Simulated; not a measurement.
## Single-point calculation of MoSi2

System: MoSi2 (I4/mmm, 3 atoms in the cell).
Method: DFT r2SCAN, scalar-relativistic, plane waves, PAW, no spin polarisation.

The structure derives from an entry of the Crystallography Open Database. Figures and captions count atoms from 1; the log counts them from 0 in places.

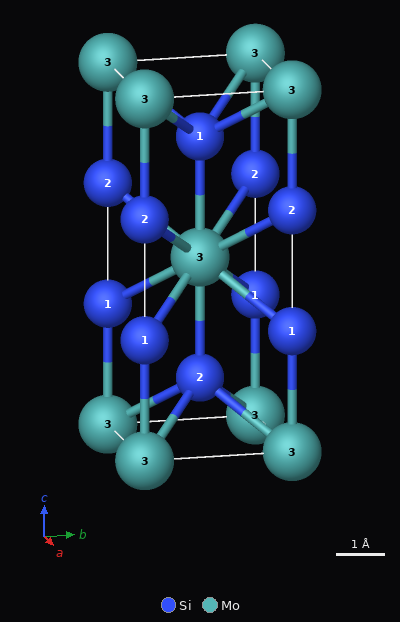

Figure 1. The structure as given in the input (ball-and-stick view of the cell 2 times as large as that of the calculation, set on its symmetry axes, seen slightly off an axis; atoms are numbered from 1 in the order of the input). An atom can appear more than once, as a periodic image.

Input:
```yaml
crystal:
  lattice:
    - [-1.6, 1.6, 3.9305]
    - [1.6, -1.6, 3.9305]
    - [1.6, 1.6, -3.9305]
  atoms:
    - { symbol: Si, position: [0.333, 0.333, 0.0] }
    - { symbol: Si, position: [0.667, 0.667, 0.0] }
    - { symbol: Mo, position: [0.0, 0.0, 0.0] }
basis:
  ecutwfc: 500
kpoints:
  mp_grid: { grid: [8, 8, 8] }
hamiltonian:
  xc: r2scan
scf:
  occupations: { method: gaussian, width: 0.1 }
output:
  forces: true
  stress: true
  eigenvalues: true
```

Launched with:
```bash
dft run input.yaml --threads 1 --pin off --max-ram 2560MiB --backend cpu --events-out ev --progress --plain --runs-dir out
```

Output:
```
basis.fft_grid_basis auto: the FFT boxes are laid along the combinations [[1, 0, 1], [0, 1, 1], [0, 0, 1]] of the cell's own vectors, 3.200, 3.200 and 4.535 Å long. The dense box has 24×24×36 points. Along the cell's own vectors, as sized, it would have 36×36×36, 2.25 times as many. Of the 16 symmetry operations that the crystal satisfies within crystal.symmetry.tolerance (time reversal apart; of a slab, those that keep its plane) the dense box along the cell's own vectors carries 16, and the one as laid loses 12 of those. basis.fft_grid_basis: typed keeps the cell's own vectors: state it where this run's energies or levels are differenced outside the engine with another run's, or held beside a run that keeps those vectors.
Engine: dft, aarch64-unknown-linux-gnu
Pseudopotentials: kind: paw
Pseudopotential: Si, paw, valence charge 4, recommended cutoff 500 eV (meta_gga), Si.paw
Pseudopotential: Mo, paw, valence charge 14, recommended cutoff 500 eV (meta_gga), Mo.paw
Functional definition: r2SCAN
  parameter k0 = 0.174
  parameter k1 = 0.065
  parameter a1 = 4.9479
  exchange = r2scan_x(k0 = k0, k1 = k1, a1 = a1)
  correlation = r2scan_c
Crystal: 3 atoms, lattice volume = 40.248 Å³
Basis set: ecut = 500 eV, 1039 PW (Γ), FFT grids on a1+a3, a2+a3, a3, exchange–correlation on 96×96×144 points (64 copies of the dense FFT grid, shifted against one another)
Bands: 15, of which v1, the nominal top of the filled ones, is band 11 counted from 1 (10 counted from 0)
Symmetry: 16 space group operations
Space group: I4/mmm (ITA 139), of the structure as read, at distance tolerance 3.4e-5 Å
k-points: 59 of 512
Non-local potential: Si, projectors of the file, l = 0: 2, l = 1: 2, l = 2: 2
Non-local potential: Mo, projectors of the file, l = 0: 3, l = 1: 2, l = 2: 2, l = 3: 1
PAW form: soft (Blöchl's): semilocal exchange-correlation on the pseudo side does not see the compensation charge
PAW frozen core: Si, regenerated for the run's functional (the file was generated under x = pbe(κ = 0.804, μ = 0.2195149727645171), c = pbe(β = 0.06672455060314922))
PAW frozen core: Mo, regenerated for the run's functional (the file was generated under x = pbe(κ = 0.804, μ = 0.2195149727645171), c = pbe(β = 0.06672455060314922))
PAW one-centre angular grid: Si, 302 points (default); XC on 160 Gauss nodes
PAW one-centre angular grid: Mo, 590 points (default); XC on 160 Gauss nodes
Initial density: superposition of atomic densities (neutral atoms: chi_scale 0, normalization atom), corrected by the library's trained network
Initial wavefunctions: pseudopotential atomic-orbital guess
Functional: x = r2scan, c = r2scan; τ floored in thin density (d = 2e-4 eV/Å³)
SCF iter   1: F=—  HF=-6247.103181 eV  |F-HF|=—  |Δ(HF+E_count)|=         —  Δρ=7.68e-3  dr2=1.74e-2  dr2_τ=3.46e-2  ethr=1.77e-3  ⟨swp⟩=5.1  Hψ=4905  notcnv=0
preconditioner: auto → none  [insulator: Δε(μ)=0.238 eV  Ē_g=8.229 eV  σ=0.100 eV  W_gap=0.74  n_scr=10 (ndim 8)  ℏωp=21.9 eV  f_vac=0.000  D(μ)=0.15/eV (n_scr^D=0)  ε∞_Penn≈8.1]
SCF iter   2: F=—  HF=-6247.138500 eV  |F-HF|=—  |Δ(HF+E_count)|=   3.53e-2  Δρ=3.89e-3  dr2=5.38e-3  dr2_τ=4.14e-4  ethr=7.90e-5  ⟨swp⟩=2.0  Hψ=2016  notcnv=0  defer=4
SCF iter   3: F=—  HF=-6247.139571 eV  |F-HF|=—  |Δ(HF+E_count)|=   1.07e-3  Δρ=2.92e-3  dr2=5.87e-3  dr2_τ=4.30e-4  ethr=2.45e-5  ⟨swp⟩=2.0  Hψ=1292  notcnv=0  defer=4
SCF iter   4: F=—  HF=-6247.138707 eV  |F-HF|=—  |Δ(HF+E_count)|=   8.64e-4  Δρ=5.44e-4  dr2=5.73e-5  dr2_τ=1.33e-5  ethr=2.45e-5  ⟨swp⟩=2.5  Hψ=1342  notcnv=0  defer=4
SCF iter   5: F=—  HF=-6247.138729 eV  |F-HF|=—  |Δ(HF+E_count)|=   2.14e-5  Δρ=1.82e-4  dr2=6.22e-6  dr2_τ=4.84e-7  ethr=2.60e-7  ⟨swp⟩=2.2  Hψ=1361  notcnv=0  defer=4
SCF iter   6: F=—  HF=-6247.138740 eV  |F-HF|=—  |Δ(HF+E_count)|=   1.08e-5  Δρ=3.37e-5  dr2=2.67e-7  dr2_τ=9.78e-9  ethr=2.83e-8  ⟨swp⟩=2.3  Hψ=1439  notcnv=0  defer=4
SCF iter   7: F=-6247.138741 eV  HF=-6247.138741 eV  |F-HF|=1.41e-8  |Δ(HF+E_count)|=   1.05e-6  Δρ=1.02e-5  dr2=4.63e-8  dr2_τ=5.39e-9  ethr=4.55e-10  ⟨swp⟩=6.3  Hψ=4384  notcnv=0
SCF 1 converged in 7 iterations: F = -6247.138741 eV  dr2 = 4.63e-8
  greatest PAW one-centre occupation: 0.996 electrons in one spin orbital (limit 2), on the Mo atom at site 2 (counted from 0), in its partial waves of l = 0
SCF converged after 7 iterations
Free energy (F): -6247.138741 eV
Harris-Foulkes:  -6247.138741 eV  (|F-HF|=1.41e-8)
Internal energy: -6247.138023 eV  (E = F + TS)
E sigma→0 (E₀):  -6247.138382 eV
Entropy (-TS):   -0.000717 eV (-0.239 meV/atom)
Fermi energy:    15.917580 eV
--- Per-component energies (eV) ---
  E_band       = -61.594698
  E_kinetic    = 530.174645
  E_local      = -1144.005450  (includes V_loc(G=0)·N_el)
  E_nonlocal   = 190.015134
  E_hartree    = 426.643521
  E_xc         = -285.863178
  E_vxc        = -362.972174  (∫ρ·V_xc dr)
  E_paw        = -4256.206530  (= ΣΔE_a)
  E_vpaw       = -149.651689  (= ΣTr[D̂ρ^β])
  E_aug_tail   = 0.000022  (compensation charges beyond the density's cutoff)
  E_vtau       = 21.564602  (kinetic-family band-sum trace: ∫τ·v_τ [+ j·A + Jᵃ·Aᵃ] dr)
  E_ewald      = -1707.522119
  E_core_change = -0.374070  (= ΣΔE_core)
  E_smearing   = -0.000717  (= −TS)
  E_closure    = 0.000000  (closes the sum)
  Σ components = -6247.138741   (vs F -6247.138741, Δ=0.00e0)
--- Forces (eV/Å), atoms counted from 1 ---
  atom   1  Si     0.00000000     0.00000000     0.38823216
  atom   2  Si    -0.00000000     0.00000000    -0.38823216
  atom   3  Mo     0.00000000    -0.00000000     0.00000000
  max |Σ_I F_I| component: 5.55e-17 eV/Å
--- Stress (GPa, compression-positive) ---
       -0.449847       0.000000       0.000000
        0.000000      -0.449847       0.000000
        0.000000       0.000000      -3.413927
  P = ⅓ Tr σ = -1.4379 GPa (-14.379 kbar)
--- Band table (eV; the first three rows and the last of 59) ---
  k-point 0: bands = ["-46.6833", "-20.1265", "-20.0036", "-20.0036", "1.7623", "9.2758", "12.4024", "12.9155", "13.1454", "13.1454", "16.3892", "19.2756", "19.3567", "19.7999", "19.7999"]
  k-point 1: bands = ["-46.6773", "-20.1182", "-20.0434", "-20.0378", "2.2683", "9.7005", "11.3242", "12.0477", "13.0441", "14.2195", "14.8428", "18.4931", "19.5693", "19.8190", "19.9955"]
  k-point 2: bands = ["-46.6629", "-20.1316", "-20.1196", "-20.0988", "3.6724", "10.1719", "10.3694", "10.5566", "13.1534", "13.4879", "14.0923", "19.0637", "19.5102", "19.7775", "19.9521"]
  k-point 58: bands = ["-46.6826", "-20.1547", "-20.0055", "-20.0055", "3.7051", "5.4129", "12.3885", "13.6086", "15.3574", "15.3574", "15.3773", "15.3773", "16.5318", "20.9404", "21.7624"]
```

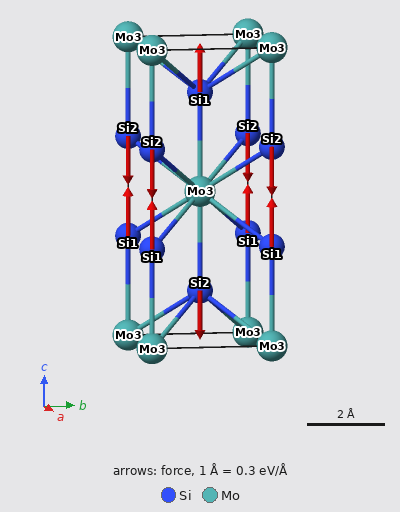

Figure 2. Forces on the atoms as red arrows (ball-and-stick view of the cell 2 times as large as that of the calculation, set on its symmetry axes, seen slightly off an axis; atoms are numbered from 1 in the order of the input). The largest act on Si1, Si2 (0.39 eV/Å). The geometry is not a stationary point of this energy.

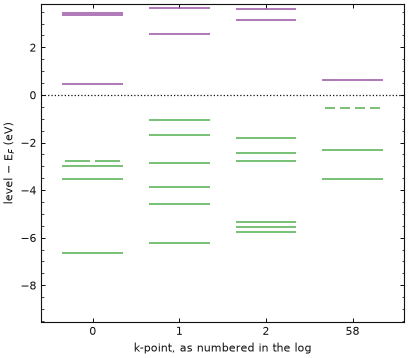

Figure 3. Kohn–Sham levels near the Fermi level (dotted) at the few k-points that the log prints; levels within 0.02 eV of each other stand side by side. The system is metallic on the full mesh.

Summary:

| quantity | value |
| --- | --- |
| outcome | converged |
| space group (tolerance 0.01 Å) | I4/mmm (139) |
| electrons treated | 22 |
| free energy | −6247.1387 eV |
| Fermi energy | 15.918 eV |
| gap on the k-point mesh | none (metallic) |
| pressure | −1.44 GPa |
| largest force (length of the vector) | 0.388 eV/Å |
| hardware | 1 thread of Arm Neoverse V2, 24 GiB of memory available, shared host |
| wall time | 5 s |
| peak memory | 0.41 GiB |
